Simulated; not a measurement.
# V_Ca-H in CaO (Fm-3m), charge 0, part 3 of 3

How does the lattice of CaO (Fm-3m) respond to V_Ca-H at charge 0, and which states lie at the filling edge? The model is a cell of 54 host atoms with 1 Ca taken out and 1 H put in.

Plane-wave PAW DFT, r2SCAN; relaxation and single points of a defect supercell.

So far. Step 2 (Relaxing the atoms, r2SCAN): After 60 cycles the residual stands at 0.13, against 0.43 at cycle 31 and a least value of 0.058. The cap of 60 cycles in the input ended the loop. Step 3 (Relaxing the atoms): Neighbours of the added atoms: H54: O28 0.97, Ca35 2.68, Ca33 2.68 Å.

**4. Single point on the relaxed structure**

Level of this step: plane-wave PAW DFT, r2SCAN; single point of a neutral defect supercell on the structure relaxed with r2SCAN; PAW set soft_1.

Defect states can disperse in a cell of this size, so the energy is taken again at a 2×2×2 shifted mesh, on the relaxed structure. This run also reports how far each state near the gap is spread, and the spin density at the nuclei.

The sampling is now a 2×2×2 shifted mesh.

The input, q0_M1.point/input.yaml:

```yaml
crystal:
  checkpoint: "../q0_M1.relax_smeared.run"
  host: checkpoint
basis:
  ecutwfc: 500
  xc_grid: 2
hamiltonian:
  xc: r2scan
  pseudopotentials: { kind: paw, paw: { folder: soft_1 } }
kpoints:
  mp_grid: { grid: [2, 2, 2], shift: [0.5, 0.5, 0.5] }
magnetization:
  spin_polarized: true
  initial_magnetization: 1
  spin_locking: { lock_magnetization: hard }
scf:
  occupations: { method: fermi_dirac, width: 0.01 }
  max_iter: 60
output:
  forces: true
  eigenvalues: true
  charged_corrections:
    epsilon: 3.85
    static_epsilon: 16.67
    defect_position: [0.666667, 0.666667, 0.333333]
  eigenstates: { localisation: true }
  populations: true
  efg: {}
  band_densities: [{ bands: [v1, v1] }, { bands: [c1, c1] }]
  write_density: true
  write_potential: true
  volumetric_format: npy
checkpoint:
  read: "../q0_M1.relax_smeared.run"
  write: "../q0_M1.point.run"
  compress: false
  write_wavefunctions: false
  write_every: 100000
```

Started as:

```console
$ dft run input.yaml --threads 4 --pin off --max-ram 15073MiB --backend cpu --events-out ev --progress --plain --runs-dir out
```

Numbers of over 12 decimals in the logs are rounded to 6 here.

Output:

```text
[...]
crystal.checkpoint: the structure is that of <dir>, a `relax` run, at its step 6: its result, under r2scan at a charge of 0 e; 54 atoms read, 0 with a starting moment; crystal.structure_sha256 for this input is
[...]
Crystal: 54 atoms, lattice volume = 744.345 Å³
Basis set: ecut = 500 eV, 18883 PW (Γ), exchange–correlation on 150×150×150 points (8 copies of the dense FFT grid, shifted against one another)
Bands: 266, of which v1, the nominal top of the filled ones, is band 212 counted from 1 (211 counted from 0)
Symmetry: 1 space group operations
[...]
k-points: 4 of 8 (time reversal used)
[...]
Stability of the state it starts from, as read at its close in the collinear treatment: not read, because the mixer in use, unlike msr1, does not test its closes by its own steps (another_mixer); its run was given moments
Starting moments: Σ|m| = 1 μB on 54 of 54 sites; this step starts from the density that it was given
[...]
SCF iter  14: F=-62828.176457 eV  HF=-62828.176457 eV  |F-HF|=3.19e-9  |Δ(HF+E_count)|=   1.13e-8  Δρ=4.55e-7 (↑4.43e-7 ↓4.55e-7)  dr2=3.20e-9  dr2_τ=8.16e-11  dr2_m=4.02e-11  M=1.000 μB ∫|m|=1.199 μB  ethr=4.58e-12  ⟨swp⟩=7.0  Hψ=9851  notcnv=0
SCF 1 converged in 14 iterations: F = -62828.176457 eV  dr2 = 3.20e-9
[...]
this state was not tested for a lower state beside it, because the mixer in use, unlike msr1, does not test its closes by its own steps (another_mixer; see scf.mixing.algorithm and scf.lower_state_search)
SCF converged after 14 iterations
Magnetization: 1.0000 μB (212.0000 up, 211.0000 down)
Absolute magnetization: 1.2014 μB (∫|ρ↑−ρ↓|, with the PAW one-centre terms)
[...]
Per-site moments (μB) at R_I (Å): [(-0.000360341, 0.923962), (0.045464, 0.987640), (-0.000635668, 0.987214), [... 51 left out ...]
Free energy (F): -62828.176457 eV
[...]
Internal energy: -62828.171944 eV  (E = F + TS)
E sigma→0 (E₀):  -62828.174200 eV
Entropy (-TS):   -0.004513 eV (-0.084 meV/atom)
Fermi energy:    7.010320 (↑ 9.290171, ↓ 7.010312) eV
[...]
--- Forces (eV/Å), atoms counted from 1 ---
  atom   1  Ca     0.02335990     0.02023703     0.09998486
  atom   2  O     -0.00108829    -0.00214287    -0.00521051
  [... 10 atoms left out ...]
  atom  13  Ca    -0.08257913    -0.00054173    -0.02483692
  [... 14 atoms left out ...]
  atom  28  O      0.00163613     0.00429389    -0.01569178
  [... 3 atoms left out ...]
  atom  32  O     -0.01480570     0.04792647     0.02394030
  [... 1 atom left out ...]
  atom  34  O     -0.04889077     0.01483339    -0.00569703
  [... 2 atoms left out ...]
  atom  37  Ca    -0.00191600    -0.07666292    -0.02832886
  [... 1 atom left out ...]
  atom  39  Ca     0.07774117     0.00388883    -0.01209822
  [... 4 atoms left out ...]
  atom  44  O      0.05032100    -0.01429927     0.01959153
  [... 1 atom left out ...]
  atom  46  O      0.01497959    -0.04700983    -0.00774552
  [... 3 atoms left out ...]
  atom  50  O     -0.01039380    -0.01329230    -0.01907339
  [... 3 atoms left out ...]
  atom  54  H     -0.00384317     0.00027459     0.01252421
  max |Σ_I F_I| component: 4.05e-2 eV/Å
--- PAW observables at the nuclei: V_zz in 10²¹ V/m², potentials from the cell's mean, atoms counted from 1 ---
  [... 24 lines on atoms farther from the defect left out ...]
  atom  13  Ca V_zz =    +0.953967   η = 0.4957   by run symmetry: allowed
            electrostatic potential = -2216.315270 V   contact ρ = 41613.915788 e/Å³   contact ρ_s (e/Å³): all electrons -0.034456, valence -0.035669
  [... 28 lines on atoms farther from the defect left out ...]
  atom  28  O  V_zz =   +13.120484   η = 0.0044   by run symmetry: allowed
[...]
atom  32  O  V_zz =    +2.495750   η = 0.1516   by run symmetry: allowed
[...]
atom  34  O  V_zz =    +2.617578   η = 0.1184   by run symmetry: allowed
[...]
atom  37  Ca V_zz =    +0.953215   η = 0.4695   by run symmetry: allowed
[...]
atom  39  Ca V_zz =    +0.940963   η = 0.5026   by run symmetry: allowed
[...]
atom  44  O  V_zz =    +2.507105   η = 0.1499   by run symmetry: allowed
[...]
atom  46  O  V_zz =    +2.574785   η = 0.1218   by run symmetry: allowed
[...]
atom  50  O  V_zz =    +0.622985   η = 0.5461   by run symmetry: allowed
[...]
atom  54  H  V_zz =    +4.070642   η = 0.0001   by run symmetry: allowed
[...]
--- Band table (eV; the first three rows and the last of 8) ---
[...]
[... further k-points left out ...]
--- Löwdin populations: 54 sites ---
  site symbol       q [e]    m [muB]
     0     Ca      8.3324    -0.0013
     1      O      7.3424     0.0479
  [... 10 atoms left out ...]
    12     Ca      8.3298    -0.0017
  [... 14 atoms left out ...]
    27      O      7.0726     0.0010
  [... 3 atoms left out ...]
    31      O      7.2994     0.1376
  [... 1 atom left out ...]
    33      O      7.2970     0.1422
  [... 2 atoms left out ...]
    36     Ca      8.3298    -0.0017
  [... 1 atom left out ...]
    38     Ca      8.3297    -0.0018
  [... 4 atoms left out ...]
    43      O      7.2992     0.1381
  [... 1 atom left out ...]
    45      O      7.2979     0.1406
  [... 3 atoms left out ...]
    49      O      7.3391     0.0665
  [... 3 atoms left out ...]
    53      H      0.6315    -0.0016
  spilling = 0.018096 (of n_electrons = 423.000000)
--- Band densities, each state counted as filled ---
  window                                       electrons  max residual (eV)  cut levels
  bands: [v1, v1]                    1.000000 + 1.000000             6.8e-6           0
  bands: [c1, c1]                    1.000000 + 1.000000             1.4e-4           0
```

Wall time 4.7 min (4 threads of Arm Neoverse V2, shared host); peak memory 5.2 GiB.

Under r2SCAN at a 2×2×2 shifted mesh the largest force component on this structure is 0.10 eV/Å.

From eigenstates.tsv, first k-point; energies on the run's zero. The participation number counts the atoms that a state is spread over, of 54; bands count from 0.

```csv
spin,band,energy (eV),occupation,participation,largest share on,share
down,204,6.714,1.00,24.1,O50,0.09
down,205,6.723,1.00,19.0,O44,0.10
down,206,6.762,1.00,21.9,O50,0.08
down,207,6.823,1.00,13.4,O50,0.22
down,208,6.884,1.00,16.9,O50,0.15
down,209,6.897,1.00,13.7,O34,0.13
down,210,7.032,0.10,18.0,O50,0.16
down,211,7.095,0.00,13.4,O44,0.12
down,212,11.858,0.00,41.9,Ca5,0.04
down,213,11.880,0.00,43.7,Ca5,0.03
down,214,11.901,0.00,43.9,Ca31,0.04
up,206,6.653,1.00,22.2,O44,0.08
up,207,6.673,1.00,20.4,O50,0.11
up,208,6.685,1.00,6.4,O50,0.38
up,209,6.798,1.00,27.4,O48,0.06
up,210,6.921,1.00,27.1,O2,0.05
up,211,6.931,1.00,27.9,O50,0.06
up,212,11.858,0.00,41.8,Ca5,0.04
up,213,11.881,0.00,43.7,Ca5,0.03
up,214,11.902,0.00,43.9,Ca31,0.04
up,215,12.360,0.00,41.2,Ca29,0.06
up,216,12.377,0.00,41.7,Ca29,0.05
```

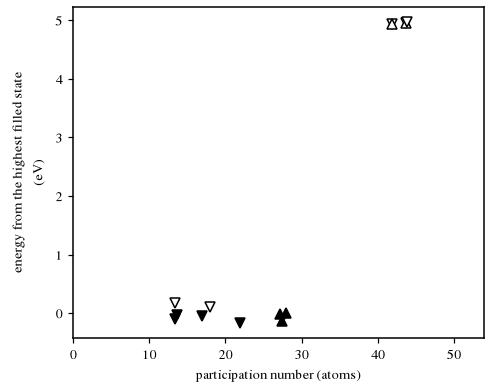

States next to the filling edge at the first k-point: energy against spread. Filled marks are occupied, open marks empty; triangles up and down are the spins.

Löwdin populations of the atoms near the centre, and their excess over far atoms of the same element, which can also hold differences between inequivalent host sites (the log counts sites from 0):

```csv
atom,distance from the centre (Å),electrons,excess
H54,1.36,0.631,-
O28,2.33,7.073,-0.279
O32,2.55,7.299,-0.052
O34,2.56,7.297,-0.054
O44,2.56,7.299,-0.052
O46,2.57,7.298,-0.053
O50,2.57,7.339,-0.012
Ca37,3.30,8.330,-0.004
```

The largest moments in the atoms' spheres: O34 0.13, O46 0.13, O44 0.13, O32 0.12, O6 0.08, O50 0.06 μB.

Contact couplings A = (2/3) μ0 ge μB gN μN ρs / (2S h), for each element's most abundant magnetic isotope:

```csv
atom,isotope,distance from the centre (Å),contact spin density (e/Å³),A (MHz)
O34,17O,2.56,0.124,-11.2
O46,17O,2.57,0.123,-11.0
O44,17O,2.56,0.120,-10.8
O32,17O,2.55,0.120,-10.8
O6,17O,7.14,0.0800,-7.2
O50,17O,2.57,0.0509,-4.6
O2,17O,5.36,0.0417,-3.7
O48,17O,5.36,0.0407,-3.7
O36,17O,5.36,0.0405,-3.6
O4,17O,5.36,0.0397,-3.6
```

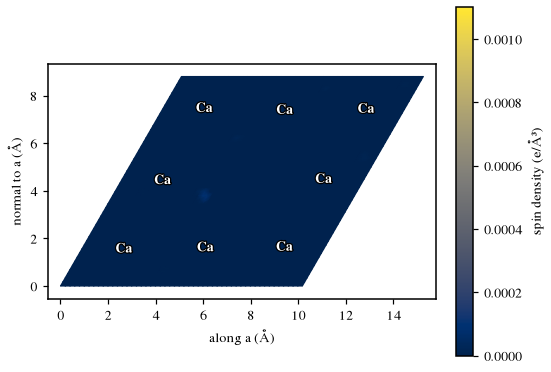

Spin density in the ac plane at fractional y = 0.667, through the centre, with atoms of Ca within 0.45 Å of it.

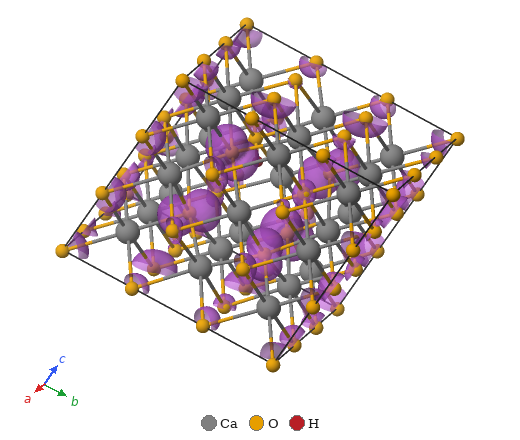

Surface of spin density = 0.0084 e/Å³, which holds about 70 % of the integral of its size. Bonds to atoms that aren't drawn are left out.

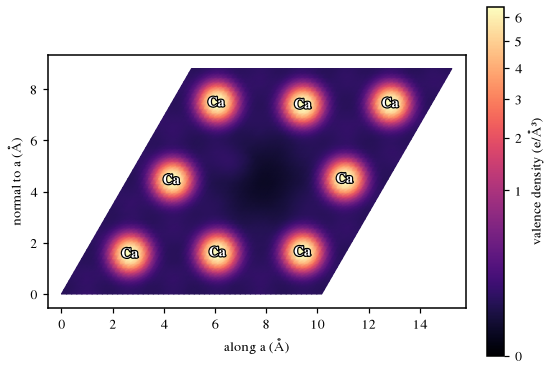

Valence density in the ac plane at fractional y = 0.667, through the centre, with atoms of Ca within 0.45 Å of it. It is the smooth field of the valence electrons, not physical close to the nuclei. The colour scale is stretched toward low values.

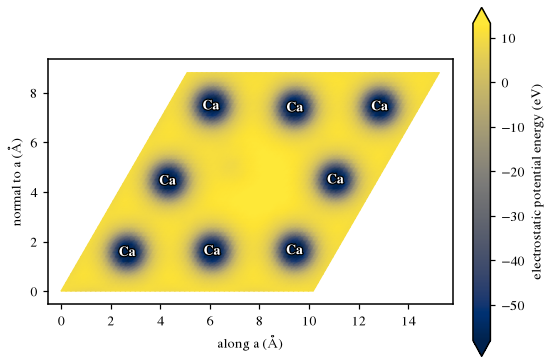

Electrostatic potential energy in the ac plane at fractional y = 0.667, through the centre, with atoms of Ca within 0.45 Å of it. With pseudopotentials it is smooth inside the atoms' cores, unlike the true potential.

From the caveats of place-levels on the r2SCAN run of this state at a 2×2×2 shifted mesh, each cut to its opening words:

- charge 0 (1 μB): its alignment with the host at atomic sites is doubtful: the cell is too small to show whether the defect's potential has decayed: take a larger one
- charge 0 (1 μB): flagged: stability check not made

**5. Summary of results**

```
charge                                                                 : 0
total moment                                                           : 1.00 μB, locked in the input
energy gained in the first finished relaxation of this state as set up : 1.23 eV, from the start as set up
largest displacement from the places given at the start                : 0.17 Å
atoms nearest to the centre                                            : H 1.36, O 2.33, O 2.55, O 2.56, O 2.56, O 2.57, O 2.57 Å
states at the filling edge                                             : filled in part
largest moment in an atom's sphere                                     : 0.13 μB on O34; 3 others come within a tenth of that
```

**Reading.** At charge 0 the cell relaxes by 1.23 eV from its start (a figure that depends in part on that start) in its first finished relaxation; after the last one (r2SCAN) atoms stand up to 0.17 Å from the places given at the start. place-levels (r2SCAN) holds charge 0 at 1 μB, and puts (+1/0) at 0.00 eV (with band filling) and (0/−1) at 0.14 eV above the valence top, with a gap of 4.20 eV. The energy fell by 1.234 eV from the randomly displaced start; against the sites as typed, O50 ends farthest off, by 0.17 Å, once the mean shift is taken out. Under r2SCAN at a 2×2×2 shifted mesh, some levels at the filling edge are filled in part, under a smearing of 0.01 eV. Under r2SCAN the spin or a carrier reads as spread out; as far as it is, those hyperfine couplings shrink as the cell grows and aren't those of a centre alone. Fixed occupations did not converge here, and a width of 0.01 eV did. Keep in mind: r2SCAN makes the gap too small and tends to spread out bound carriers.

[Logs are printed without paths, hosts, clocks, repeated set-up lines and the standing remarks that a program may print on its own settings, such as how far it seeks lower states.]

[Hosts, paths, dates, database ids (printed as entryN), source tags and the programs' standing remarks are cut or masked in the printed files.]

[A defect's name tells the site on which it was built; relaxed atoms can leave that site.]

[For some hosts the program warned that the k-mesh of the response run may be too coarse for force constants and the static dielectric constant; such warnings are not shown here.]
